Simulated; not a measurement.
# 1T-CdBr₂ trilayer: filled and empty states in two spectra

1T-CdBr₂ trilayer, a = 3.950 Å in the plane. Computed with PBEsol (a plane-wave cutoff of 420 eV and 12 × 12 × 1 k-points). Each shell's density of states is weighted with its atomic cross section and its angular factor (linearly polarised light, analyser at 0°) and broadened (Gaussian of 0.3 eV, Lorentzian of 0.1 eV growing by 0.03 eV per eV of depth). Atoms further below the surface count less. The inverse spectrum is the broadened density of empty states without matrix elements.

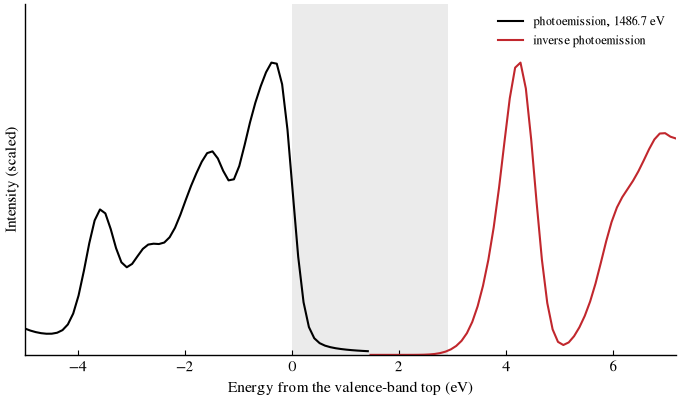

The levels leave a gap of 2.9 eV (shaded). Read at a tenth of each curve's maximum in the plot, the two spectra stand 3.0 eV apart: broadening carries the photoemission edge 0.3 eV into the gap and the inverse spectrum sets in 0.4 eV above the lowest empty state, since few states lie there. By the density of states the highest filled states are nearly all Br 4p (95 %); the lowest empty ones are a mix of Cd 5s (56 %) and Br 4p (33 %).

PBEsol as a rule gives too small a gap.

Cost of the run (SCF, states at listed k-points, fields at the nuclei and DOS, PBEsol, CdBr2, 9 atoms, k-mesh 12×12×1, cutoff 420 eV): 31 s of wall time on 4 threads of Arm Neoverse V1, shared host.
